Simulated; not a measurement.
# LiMgH (triplet): B3LYP, wB97X-V, wB97M-V over a scan of the scale of all distances, cc-pVTZ

How well do these functionals follow the top wave-function level for LiMgH (triplet) over a scan of the scale of all distances?

The runs use an electronic-structure code, Gaussian basis; cc-pVTZ, all electrons in the functionals.

Plan: B3LYP, wB97X-V, wB97M-V, at 0.868; 1.000; 1.113; 1.291; 1.497; 1.768; 2.018; 2.443.

28 further runs of the same task are left out: 16 for a known fault of the program, 10 that didn't finish, 2 set aside as unsound or not needed. Runs told in other sessions of the task aren't counted.

### Step 1. The geometry

The geometry derives from a PBE0/def2-TZVP stationary point (not a proven minimum). All distances are scaled together.

3 atoms, charge 0, spin multiplicity 3.

Atoms are counted from 1 here; the program's logs count them from 0.

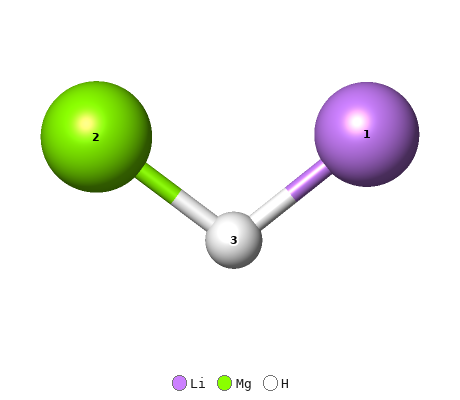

The structure; lithium purple, magnesium green, hydrogen white; atoms are numbered from 1 in the order of the file.

No dispersion term is added; wB97X-V, wB97M-V hold VV10 nonlocal correlation. B3LYP takes the VWN-RPA correlation.

The geometry shown and the zero of energy belong to the point 1.000. The yardstick, FCI, and other wave-function levels (R restricted, U unrestricted, valence and pair active spaces) come from earlier runs.

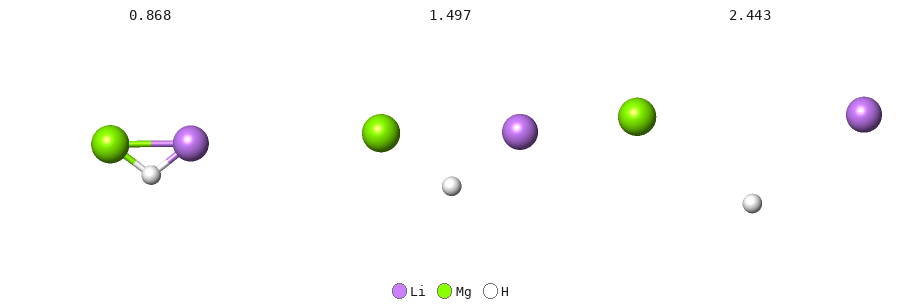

Three points of the scan; sticks are drawn by distance.

### Step 2. B3LYP, 0.868

Input file in.yaml:

```yaml
crystal:
  periodic: [false, false, false]
  atoms:
    - {symbol: Li, position_ang: [0.000000, -0.119174, 1.897132]}
    - {symbol: Mg, position_ang: [0.000000, -0.003039, -0.571629]}
    - {symbol: H, position_ang: [0.000000, 0.893959, 0.719729]}
basis:
  gaussian: {orbitals: cc-pVTZ}
magnetization: {spin_polarized: true, initial_magnetization: 2}
hamiltonian: {xc: {name: B3LYP}}
```

On the command line:

```
> dft run in.yaml --threads 1 --pin off --events-out ev --progress --plain --max-ram 2393MiB
```

The log of the run, shortened:

```text
Functional definition: B3LYP
  name "B3LYP"
  cite "Stephens, Devlin, Chabalowski & Frisch, J. Phys. Chem. 98, 11623 (1994) doi:10.1021/j100096a001"
  cite "Becke, Phys. Rev. A 38, 3098 (1988) doi:10.1103/PhysRevA.38.3098"
  cite "Lee, Yang & Parr, Phys. Rev. B 37, 785 (1988) doi:10.1103/PhysRevB.37.785"
  cite "Vosko, Wilk & Nusair, Can. J. Phys. 58, 1200 (1980) doi:10.1139/p80-159"
[...]
462 factors; their error is unknown
[...]
mean field -5664.02635706 eV, -208.1491294070 hartree, gradient 1.7e-5 eV, S^2 2.000858; 6 other end points of the search recorded, 0 dependent functions left out
reference -5664.02655696 eV, -208.1491367530 hartree; 9, 7 occupied and 69, 71 virtual orbitals, 462 factors
Total energy: -5664.02655696 eV, -208.1491367530 hartree
```

It took 7 s on 1 thread of Arm Neoverse V2, shared host.

From the report: ⟨S²⟩ of the determinant 2.001 (pure triplet: 2.00).

### Step 3. B3LYP, 1.000

Input file in.yaml:

```yaml
crystal:
  periodic: [false, false, false]
  atoms:
    - {symbol: Li, position_ang: [0.000000, -0.137297, 2.185636]}
    - {symbol: Mg, position_ang: [0.000000, -0.003501, -0.658559]}
    - {symbol: H, position_ang: [0.000000, 1.029907, 0.829180]}
basis:
  gaussian: {orbitals: cc-pVTZ}
magnetization: {spin_polarized: true, initial_magnetization: 2}
hamiltonian: {xc: {name: B3LYP}}
```

Launched as before.

The log of the run, shortened:

```text
Functional definition: B3LYP
  name "B3LYP"
  cite "Stephens, Devlin, Chabalowski & Frisch, J. Phys. Chem. 98, 11623 (1994) doi:10.1021/j100096a001"
  cite "Becke, Phys. Rev. A 38, 3098 (1988) doi:10.1103/PhysRevA.38.3098"
  cite "Lee, Yang & Parr, Phys. Rev. B 37, 785 (1988) doi:10.1103/PhysRevB.37.785"
  cite "Vosko, Wilk & Nusair, Can. J. Phys. 58, 1200 (1980) doi:10.1139/p80-159"
[...]
462 factors; their error is unknown
[...]
mean field -5664.43205965 eV, -208.1640387023 hartree, gradient 2.8e-5 eV, S^2 2.001482; 5 other end points of the search recorded, 0 dependent functions left out
reference -5664.43226299 eV, -208.1640461750 hartree; 9, 7 occupied and 69, 71 virtual orbitals, 462 factors
Total energy: -5664.43226299 eV, -208.1640461750 hartree
```

It took 8 s on 1 thread of Arm Neoverse V2, shared host.

From the report: ⟨S²⟩ of the determinant 2.001 (pure triplet: 2.00).

### Step 4. B3LYP, 1.113

Input file in.yaml:

```yaml
crystal:
  periodic: [false, false, false]
  atoms:
    - {symbol: Li, position_ang: [0.000000, -0.152812, 2.432613]}
    - {symbol: Mg, position_ang: [0.000000, -0.003897, -0.732976]}
    - {symbol: H, position_ang: [0.000000, 1.146286, 0.922878]}
basis:
  gaussian: {orbitals: cc-pVTZ}
magnetization: {spin_polarized: true, initial_magnetization: 2}
hamiltonian: {xc: {name: B3LYP}}
```

The command is unchanged.

The log of the run, shortened:

```text
Functional definition: B3LYP
  name "B3LYP"
  cite "Stephens, Devlin, Chabalowski & Frisch, J. Phys. Chem. 98, 11623 (1994) doi:10.1021/j100096a001"
  cite "Becke, Phys. Rev. A 38, 3098 (1988) doi:10.1103/PhysRevA.38.3098"
  cite "Lee, Yang & Parr, Phys. Rev. B 37, 785 (1988) doi:10.1103/PhysRevB.37.785"
  cite "Vosko, Wilk & Nusair, Can. J. Phys. 58, 1200 (1980) doi:10.1139/p80-159"
[...]
462 factors; their error is unknown
[...]
mean field -5664.26583964 eV, -208.1579302296 hartree, gradient 2.6e-5 eV, S^2 2.002742; 7 other end points of the search recorded, 0 dependent functions left out
reference -5664.26604648 eV, -208.1579378306 hartree; 9, 7 occupied and 69, 71 virtual orbitals, 462 factors
Total energy: -5664.26604648 eV, -208.1579378306 hartree
```

It took 8 s on 1 thread of Arm Neoverse V2, shared host.

From the report: ⟨S²⟩ of the determinant 2.003 (pure triplet: 2.00).

From 1.000: +0.166 eV.

### Step 5. B3LYP, 1.291

Input file in.yaml:

```yaml
crystal:
  periodic: [false, false, false]
  atoms:
    - {symbol: Li, position_ang: [0.000000, -0.177251, 2.821657]}
    - {symbol: Mg, position_ang: [0.000000, -0.004520, -0.850199]}
    - {symbol: H, position_ang: [0.000000, 1.329609, 1.070472]}
basis:
  gaussian: {orbitals: cc-pVTZ}
magnetization: {spin_polarized: true, initial_magnetization: 2}
hamiltonian: {xc: {name: B3LYP}}
```

The command is unchanged.

The log of the run, shortened:

```text
Functional definition: B3LYP
  name "B3LYP"
  cite "Stephens, Devlin, Chabalowski & Frisch, J. Phys. Chem. 98, 11623 (1994) doi:10.1021/j100096a001"
  cite "Becke, Phys. Rev. A 38, 3098 (1988) doi:10.1103/PhysRevA.38.3098"
  cite "Lee, Yang & Parr, Phys. Rev. B 37, 785 (1988) doi:10.1103/PhysRevB.37.785"
  cite "Vosko, Wilk & Nusair, Can. J. Phys. 58, 1200 (1980) doi:10.1139/p80-159"
[...]
462 factors; their error is unknown
[...]
mean field -5663.68575597 eV, -208.1366125477 hartree, gradient 1.8e-5 eV, S^2 2.008625; 7 other end points of the search recorded, 0 dependent functions left out
reference -5663.68596920 eV, -208.1366203837 hartree; 9, 7 occupied and 69, 71 virtual orbitals, 462 factors
Total energy: -5663.68596920 eV, -208.1366203837 hartree
```

It took 7.5 s on 1 thread of Arm Neoverse V2, shared host.

From the report: ⟨S²⟩ of the determinant 2.009 (pure triplet: 2.00).

From 1.000: +0.746 eV.

### Step 6. B3LYP, 1.497

Input file in.yaml:

```yaml
crystal:
  periodic: [false, false, false]
  atoms:
    - {symbol: Li, position_ang: [0.000000, -0.205534, 3.271898]}
    - {symbol: Mg, position_ang: [0.000000, -0.005242, -0.985862]}
    - {symbol: H, position_ang: [0.000000, 1.541770, 1.241283]}
basis:
  gaussian: {orbitals: cc-pVTZ}
magnetization: {spin_polarized: true, initial_magnetization: 2}
hamiltonian: {xc: {name: B3LYP}}
```

The command is unchanged.

The log of the run, shortened:

```text
Functional definition: B3LYP
  name "B3LYP"
  cite "Stephens, Devlin, Chabalowski & Frisch, J. Phys. Chem. 98, 11623 (1994) doi:10.1021/j100096a001"
  cite "Becke, Phys. Rev. A 38, 3098 (1988) doi:10.1103/PhysRevA.38.3098"
  cite "Lee, Yang & Parr, Phys. Rev. B 37, 785 (1988) doi:10.1103/PhysRevB.37.785"
  cite "Vosko, Wilk & Nusair, Can. J. Phys. 58, 1200 (1980) doi:10.1139/p80-159"
[...]
462 factors; their error is unknown
[...]
mean field -5663.03731055 eV, -208.1127826183 hartree, gradient 5.6e-6 eV, S^2 2.025176; 6 other end points of the search recorded, 0 dependent functions left out
reference -5663.03753157 eV, -208.1127907405 hartree; 9, 7 occupied and 69, 71 virtual orbitals, 462 factors
Total energy: -5663.03753157 eV, -208.1127907405 hartree
```

Run time: 8 s. Hardware: 1 thread of Arm Neoverse V2, shared host.

From the report: ⟨S²⟩ of the determinant 2.025 (pure triplet: 2.00).

From 1.000: +1.395 eV.

### Step 7. B3LYP, 1.768

Input file in.yaml:

```yaml
crystal:
  periodic: [false, false, false]
  atoms:
    - {symbol: Li, position_ang: [0.000000, -0.242742, 3.864205]}
    - {symbol: Mg, position_ang: [0.000000, -0.006191, -1.164332]}
    - {symbol: H, position_ang: [0.000000, 1.820875, 1.465991]}
basis:
  gaussian: {orbitals: cc-pVTZ}
magnetization: {spin_polarized: true, initial_magnetization: 2}
hamiltonian: {xc: {name: B3LYP}}
```

Launched as before.

The log of the run, shortened:

```text
Functional definition: B3LYP
  name "B3LYP"
  cite "Stephens, Devlin, Chabalowski & Frisch, J. Phys. Chem. 98, 11623 (1994) doi:10.1021/j100096a001"
  cite "Becke, Phys. Rev. A 38, 3098 (1988) doi:10.1103/PhysRevA.38.3098"
  cite "Lee, Yang & Parr, Phys. Rev. B 37, 785 (1988) doi:10.1103/PhysRevB.37.785"
  cite "Vosko, Wilk & Nusair, Can. J. Phys. 58, 1200 (1980) doi:10.1139/p80-159"
[...]
462 factors; their error is unknown
[...]
mean field -5662.60250665 eV, -208.0968038697 hartree, gradient 5.4e-5 eV, S^2 2.023748; 2 other end points of the search recorded, 0 dependent functions left out
reference -5662.60274027 eV, -208.0968124548 hartree; 9, 7 occupied and 69, 71 virtual orbitals, 462 factors
Total energy: -5662.60274027 eV, -208.0968124548 hartree
```

Run time: 2.3 s. Hardware: 1 thread of Arm Neoverse V2, shared host.

From the report: ⟨S²⟩ of the determinant 2.024 (pure triplet: 2.00).

From 1.000: +1.830 eV.

### Step 8. B3LYP, 2.018

Input file in.yaml:

```yaml
crystal:
  periodic: [false, false, false]
  atoms:
    - {symbol: Li, position_ang: [0.000000, -0.277066, 4.410614]}
    - {symbol: Mg, position_ang: [0.000000, -0.007066, -1.328971]}
    - {symbol: H, position_ang: [0.000000, 2.078351, 1.673286]}
basis:
  gaussian: {orbitals: cc-pVTZ}
magnetization: {spin_polarized: true, initial_magnetization: 2}
hamiltonian: {xc: {name: B3LYP}}
```

Same command.

The log of the run, shortened:

```text
Functional definition: B3LYP
  name "B3LYP"
  cite "Stephens, Devlin, Chabalowski & Frisch, J. Phys. Chem. 98, 11623 (1994) doi:10.1021/j100096a001"
  cite "Becke, Phys. Rev. A 38, 3098 (1988) doi:10.1103/PhysRevA.38.3098"
  cite "Lee, Yang & Parr, Phys. Rev. B 37, 785 (1988) doi:10.1103/PhysRevB.37.785"
  cite "Vosko, Wilk & Nusair, Can. J. Phys. 58, 1200 (1980) doi:10.1139/p80-159"
[...]
462 factors; their error is unknown
[...]
mean field -5662.47982046 eV, -208.0922952353 hartree, gradient 3.6e-5 eV, S^2 2.009301; 2 other end points of the search recorded, 0 dependent functions left out
reference -5662.48006926 eV, -208.0923043784 hartree; 9, 7 occupied and 69, 71 virtual orbitals, 462 factors
Total energy: -5662.48006926 eV, -208.0923043784 hartree
```

It took 2.6 s on 1 thread of Arm Neoverse V2, shared host.

From the report: ⟨S²⟩ of the determinant 2.009 (pure triplet: 2.00).

From 1.000: +1.952 eV.

### Step 9. B3LYP, 2.443

Input file in.yaml:

```yaml
crystal:
  periodic: [false, false, false]
  atoms:
    - {symbol: Li, position_ang: [0.000000, -0.335418, 5.339510]}
    - {symbol: Mg, position_ang: [0.000000, -0.008554, -1.608859]}
    - {symbol: H, position_ang: [0.000000, 2.516062, 2.025688]}
basis:
  gaussian: {orbitals: cc-pVTZ}
magnetization: {spin_polarized: true, initial_magnetization: 2}
hamiltonian: {xc: {name: B3LYP}}
```

The command is unchanged.

The log of the run, shortened:

```text
Functional definition: B3LYP
  name "B3LYP"
  cite "Stephens, Devlin, Chabalowski & Frisch, J. Phys. Chem. 98, 11623 (1994) doi:10.1021/j100096a001"
  cite "Becke, Phys. Rev. A 38, 3098 (1988) doi:10.1103/PhysRevA.38.3098"
  cite "Lee, Yang & Parr, Phys. Rev. B 37, 785 (1988) doi:10.1103/PhysRevB.37.785"
  cite "Vosko, Wilk & Nusair, Can. J. Phys. 58, 1200 (1980) doi:10.1139/p80-159"
[...]
462 factors; their error is unknown
[...]
mean field -5662.45613053 eV, -208.0914246464 hartree, gradient 7.2e-6 eV, S^2 2.000741; 0 other end points of the search recorded, 0 dependent functions left out
reference -5662.45640544 eV, -208.0914347490 hartree; 9, 7 occupied and 69, 71 virtual orbitals, 462 factors
Total energy: -5662.45640544 eV, -208.0914347490 hartree
```

Run time: 2.3 s. Hardware: 1 thread of Arm Neoverse V2, shared host.

From the report: ⟨S²⟩ of the determinant 2.001 (pure triplet: 2.00).

From 1.000: +1.976 eV.

### Step 10. wB97X-V, 0.868

Input file in.yaml:

```yaml
crystal:
  periodic: [false, false, false]
  atoms:
    - {symbol: Li, position_ang: [0.000000, -0.119174, 1.897132]}
    - {symbol: Mg, position_ang: [0.000000, -0.003039, -0.571629]}
    - {symbol: H, position_ang: [0.000000, 0.893959, 0.719729]}
basis:
  gaussian: {orbitals: cc-pVTZ}
magnetization: {spin_polarized: true, initial_magnetization: 2}
hamiltonian: {xc: {name: wB97X-V}}
```

The command is unchanged.

The log of the run, shortened:

```text
Functional definition: wB97X-V
  name "wB97X-V"
  cite "Mardirossian & Head-Gordon, Phys. Chem. Chem. Phys. 16, 9904 (2014) doi:10.1039/C3CP54374A"
  cite "Becke, J. Chem. Phys. 107, 8554 (1997) doi:10.1063/1.475007"
  cite "Vydrov & Van Voorhis, J. Chem. Phys. 133, 244103 (2010) doi:10.1063/1.3521275"
[...]
      + integral(e_c_pw_opposite_spin*poly(b97_u_opposite, cos0, cos1)) + vv10(b, c)
462 factors; their error is unknown
187 factors; integrals over basis functions are off by at most 3.2e-5 eV
[...]
mean field -5661.85651246 eV, -208.0693890887 hartree, gradient 2.5e-5 eV, S^2 2.001261; 3 other end points of the search recorded, 0 dependent functions left out
reference -5661.85651562 eV, -208.0693892049 hartree; 9, 7 occupied and 69, 71 virtual orbitals, 462 factors
Total energy: -5661.85651562 eV, -208.0693892049 hartree
```

It took 20 s on 1 thread of Arm Neoverse V2, shared host.

From the report: ⟨S²⟩ of the determinant 2.001 (pure triplet: 2.00).

### Step 11. wB97X-V, 1.000

Input file in.yaml:

```yaml
crystal:
  periodic: [false, false, false]
  atoms:
    - {symbol: Li, position_ang: [0.000000, -0.137297, 2.185636]}
    - {symbol: Mg, position_ang: [0.000000, -0.003501, -0.658559]}
    - {symbol: H, position_ang: [0.000000, 1.029907, 0.829180]}
basis:
  gaussian: {orbitals: cc-pVTZ}
magnetization: {spin_polarized: true, initial_magnetization: 2}
hamiltonian: {xc: {name: wB97X-V}}
```

Launched as before.

The log of the run, shortened:

```text
Functional definition: wB97X-V
  name "wB97X-V"
  cite "Mardirossian & Head-Gordon, Phys. Chem. Chem. Phys. 16, 9904 (2014) doi:10.1039/C3CP54374A"
  cite "Becke, J. Chem. Phys. 107, 8554 (1997) doi:10.1063/1.475007"
  cite "Vydrov & Van Voorhis, J. Chem. Phys. 133, 244103 (2010) doi:10.1063/1.3521275"
[...]
      + integral(e_c_pw_opposite_spin*poly(b97_u_opposite, cos0, cos1)) + vv10(b, c)
462 factors; their error is unknown
187 factors; integrals over basis functions are off by at most 3.6e-5 eV
[...]
mean field -5662.26015436 eV, -208.0842226551 hartree, gradient 1.5e-5 eV, S^2 2.002273; 3 other end points of the search recorded, 0 dependent functions left out
reference -5662.26015703 eV, -208.0842227530 hartree; 9, 7 occupied and 69, 71 virtual orbitals, 462 factors
Total energy: -5662.26015703 eV, -208.0842227530 hartree
```

It took 12 s on 1 thread of Arm Neoverse V2, shared host.

From the report: ⟨S²⟩ of the determinant 2.002 (pure triplet: 2.00).

[end of part 1 of 3]
